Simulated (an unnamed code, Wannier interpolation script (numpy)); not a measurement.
# Strain and the Hall conductivities of LuP, part 2 of 2

How sensitive is the Hall response of LuP to the lattice?

unnamed code; LDA, plane waves, spinors with spin–orbit coupling; Wannier interpolation.

So far. Step 7 (Berry-phase sums): On the meshes from coarse to fine the spin Hall component z:xy at 300 K reads -49, -50 and -50 (hbar/e) S/cm. The last step changes it by under 1 %, so at the Fermi energy the sum has settled for this model. Step 8 (SCF on spinors, the unnamed code): The run, held to time reversal, converged; its Fermi energy lies at 12.19 eV on this program's zero.

## 9. The Wannier set

Level of this step: LDA plane-wave DFT on spinors with spin-orbit coupling, PAW potentials; Wannier functions (unnamed code).

The Wannier step is made anew for this run.

Trial orbitals: Lu 6s, Lu 6p, Lu 5d, Lu 4f, P 3s and P 3p (40 spinor functions). The windows are counted from the Fermi energy of the run before: outer to 32.6 eV above it, frozen to 3.0 eV.

input.yaml

```yaml
crystal:
  lattice:
    - [0.0, 2.81880899, 2.65138318]
    - [2.81880899, 0.0, 2.65138318]
    - [2.81880899, 2.81880899, 0.0]
  atoms:
    - { symbol: Lu, position: [0.0, 0.0, 0.0] }
    - { symbol: P, position: [0.5, 0.5, 0.5] }
kpoints:
  mp_grid: { grid: [7, 7, 7] }
scf:
  occupations: { method: fermi_dirac, width: 0.05 }
  n_extra_bands: 20
  max_iter: 120
hamiltonian:
  xc: lda
magnetization:
  noncollinear: true
  spin_orbit: true
checkpoint:
  read: ck
output:
  wannier:
    kmesh: [4, 4, 4]
    projections:
      - { species: Lu, l: s, shell: 6 }
      - { species: Lu, l: p, shell: 6 }
      - { species: Lu, l: d, shell: 5 }
      - { species: Lu, l: f, shell: 4 }
      - { species: P, l: s, shell: 3 }
      - { species: P, l: p, shell: 3 }
    seedname: w
    disentanglement: { window: [1.05, 44.81], frozen_window: [1.05, 15.19] }
```

Launch:

```sh
$ dft run input.yaml --threads 4 --pin off --max-ram 9216MiB --backend cpu --events-out ev --progress --plain --runs-dir out
```

Numbers of over 12 decimals in the logs are rounded to 6 here.

What it wrote:

```text
[...]
Crystal: 2 atoms, lattice volume = 42.134 Å³
Basis set: ecut = 420 eV, 829 PW (Γ)
Bands: 50, of which v1, the nominal top of the filled ones, is band 30 counted from 1 (29 counted from 0)
Symmetry: 16 space group operations + 16 with time reversal
[...]
k-points: 40 of 343
Projection manifold: j_resolved (fully-relativistic pseudo-atomic orbitals)
[...]
k-point 0: bands = [... 26 lower, 12.8695, 12.8695, 13.0383, 13.0383, 13.5164, 13.5164, 13.6162, 13.6162, ... 16 higher]
  k-point 1: bands = [... 26 lower, 11.7780, 11.7780, 11.9259, 11.9259, 14.0653, 14.0653, 14.1938, 14.1938, ... 16 higher]
  k-point 2: bands = [... 26 lower, 10.7196, 10.7196, 10.8151, 10.8151, 14.7147, 14.7147, 15.1750, 15.1750, ... 16 higher]
  k-point 39: bands = [... 26 lower, 10.1483, 10.1483, 11.0583, 11.0583, 12.5679, 12.5679, 15.9758, 15.9758, ... 16 higher]
[key lines of the parts left out:]
SCF converged after 2 iterations
Magnetization: |M| = 0.0000 μB,  M = (+0.0000, +0.0000, +0.0000) μB
Free energy (F): -15238.496781 eV
Fermi energy:    12.191952 eV
```

Run time: 11 s. Hardware: 4 threads of Intel Xeon Platinum 8488C (Sapphire Rapids), shared host; peak memory 0.68 GiB; 31 s of CPU time.

The run warns that some states missed the solver's threshold; the test on the path below shows whether that reached the model.

The run wrote the overlaps, projections and energies for the next step.

## 10. Interpolation on dense meshes

The script again builds its own model from the overlaps and sums it.

berry.in

```
seed = w
model = projections
fermi_energy = 12.19195
temperature = 300
threads = 4
electrons = 22
meshes = 16 16 16  36 36 36  56 56 56
reduce_mesh = true
outer_window = 1.05 41.56
frozen_window = 1.05 15.19
subspace_iterations = 15
spread_steps = 150
start = atomic
broadening = 0.05
bands_file = bands.tsv
path = 0 0 0  -0 0.5 0.5  0.25 0.75 0.5  0 0.5 -0  0 0 0  0.5 0.5 -0
check_window = 1.5
```

Launch:

```sh
$ python berry.py berry.in
```

What it wrote:

```text
Wannier interpolation of Berry-phase quantities

 bands 84, functions 40, k-points 64 (4 4 4), neighbours 12
 states in the outer window: 66 to 74; frozen: 22 to 32
 subspace: Omega_I = 29.4872 A^2 after 15 iterations; least singular value of the projections 9.45e-02; spread descent 45 steps; share on the trial orbitals 0.9916
 total spread 50.5603 A^2
   n      centre (A)                     spread (A^2)
   1    0.0005   -0.0005    0.0000     2.4256
   2   -0.0004    0.0005    0.0000     2.4256
   3    0.0000    0.0000    0.0000     2.8043
   4    0.0000    0.0000    0.0000     2.8043
   5   -0.0005    0.0000    0.0000     2.6957
   6    0.0005    0.0000    0.0000     2.6957
[...]
sums are averaged over 32 operations of the point group (16 with time reversal)
 Fermi level of the model for 22 electrons at 300 K: 12.2457 eV (+54 meV from the typed one)

 bands on the path within 1.5 eV of the Fermi level: miss against the run's own, r.m.s. 38.0 meV, largest 200 meV (588 levels)
 model ready after 18 s

 anomalous Hall conductivity at the Fermi level (S/cm)
   mesh            T = 0: yz          zx          xy    |  T: yz          zx          xy       seconds   points summed
   16   16   16          0.0         0.0         0.0  |         0.0         0.0         0.0       5.4      4096
   36   36   36          0.0         0.0         0.0  |         0.0         0.0         0.0       6.6      4800
   56   56   56          0.0         0.0         0.0  |         0.0         0.0         0.0      21.0     15616
 mesh 16 16 16: spin Hall z:xy x:yz y:zx      -8.1     -27.3     -11.0; orbital    -340.1    -371.4    -391.5; Nernst   0.000   0.000   0.000
 mesh 36 36 36: spin Hall z:xy x:yz y:zx      -6.1     -21.2      -2.0; orbital    -340.6    -366.7    -392.8; Nernst   0.000   0.000   0.000
 mesh 56 56 56: spin Hall z:xy x:yz y:zx      -7.6     -24.2      -4.0; orbital    -342.6    -361.6    -377.6; Nernst   0.000   0.000   0.000
 largest part removed by the averaging on the shifted mesh 16 16 16 (noise of model and mesh): ahc 0, shc 12, ohc 44

 at the Fermi level, T = 300 K: states below 22.000, density of states 0.237 /eV a cell
[...]
plasma energies xx yy zz (eV):    2.781    2.781    3.062
[...]
spin Hall conductivity ((hbar/e) S/cm); rows current, columns field
   x         0.0        0.0        0.0
             0.0        0.0      -24.2
             0.0        4.0        0.0
   y         0.0        0.0       24.2
             0.0        0.0        0.0
            -4.0        0.0        0.0
   z         0.0       -7.6        0.0
             7.6        0.0        0.0
             0.0        0.0        0.0
 orbital (atom-centred) Hall conductivity ((hbar/e) S/cm); rows current, columns field
   x         0.0        0.0        0.0
             0.0        0.0     -361.6
             0.0      377.6        0.0
   y         0.0        0.0      361.6
             0.0        0.0        0.0
          -377.6        0.0        0.0
   z         0.0     -342.6        0.0
           342.6        0.0        0.0
             0.0        0.0        0.0
[...]
done after 51 s
```

It took 51 s on 4 threads; peak memory 0.45 GiB.

Counting electrons on the dense mesh moves the Fermi energy by +54 meV from the typed one; the mesh and smearing of the self-consistent run and the miss of the model all enter. All sums of the script use the moved value.

The model follows the run's bands within 1.5 eV of the Fermi energy to 38 meV r.m.s. and 200 meV at worst, inside the 50 and 400 meV that were set as limits.

On the meshes from coarse to fine the spin Hall component z:xy at 300 K reads -8, -6 and -8 (hbar/e) S/cm. The value is small, and the last step changes it by about 2.

## 11. Side by side

```
                 run  spin Hall conductivity ((hbar/e) S/cm)  miss along the path near the Fermi energy, r.m.s. (eV)  core-minutes
volume strain -0.060                                     -50                                                  0.0226           7.5
 axial strain -0.040                                      -8                                                  0.0380           4.7
```

The runs together, line z:xy. The spin Hall conductivity, z:xy by shift of the Fermi energy, zero at the neutral filling; values in (hbar/e) S/cm:

```
shift of the Fermi energy (eV)  volume strain -0.060  axial strain -0.040
                          -1.4                 -65.3                 -136
                          -1.2                 -86.4                 -206
                          -1.0                  -158                 -204
                          -0.8                  -302                -17.5
                          -0.6                  -442                -9.80
                          -0.4                  -254                -30.9
                          -0.2                  -104                -17.4
                           0.0                 -49.7                -7.60
                           0.2                 -21.1                  5.6
                           0.4                  -5.7                 -2.7
                           0.6                 -19.0                -32.3
                           0.8                 -42.7                -35.7
                           1.0                 -46.9                -38.5
                           1.2                 -49.6                -41.3
                           1.4                 -52.4                 4.90
```

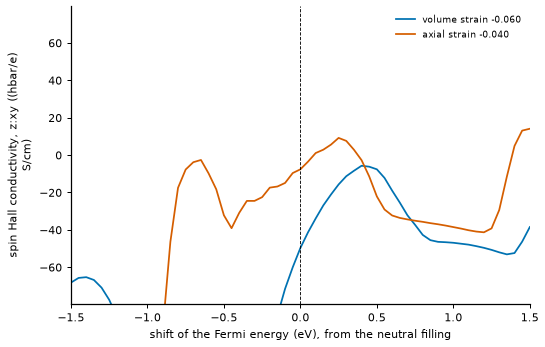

Spin Hall conductivity, z:xy against shift of the Fermi energy.

The three components z:xy, x:yz and y:zx, in (ħ/e) S/cm:

```
                 run  z:xy  x:yz  y:zx
volume strain -0.060   -50   -50   -50
 axial strain -0.040    -8   -24    -4
```

## 12. Results

```yaml
spin_hall_conductivity_z_xy_volume_strain_minus_0p060: -50 (hbar/e) S/cm
spin_hall_conductivity_z_xy_axial_strain_minus_0p040: -8 (hbar/e) S/cm
```

**Reading.** The component that moves most, y:zx, spans -50 to -4 (ħ/e) S/cm over the 2 runs whose values stand, and z:xy spans -50 to -8. Atoms moved with the cell and were not relaxed. Some of the Wannier steps also ran the program's own minimisation, which adds to their cost and isn't used in the sums. Axial strain changes the main axis by the stated share at fixed volume. Only the intrinsic part is computed; wherever there are carriers, scattering adds side-jump and skew parts of either sign. The cell comes from a database of computed structures and need not be a phase that has been made.

[Logs and program files are shortened in this print: banners, set-up blocks, solver, clock and traceback lines can be left out without a mark of their own.]

[Logs are printed without paths, hosts, clocks, repeated set-up lines and the standing remarks that a program may print on its own settings, such as how far it seeks lower states.]

[Hosts, paths, dates, database ids (printed as entryN), source tags and the programs' standing remarks are cut or masked in the printed files.]

[Where a cell is said to come from a database of computed structures, the database is the Materials Project.]

[Lattice constants of own cells that a recipe calls measured were typed without a cited source.]
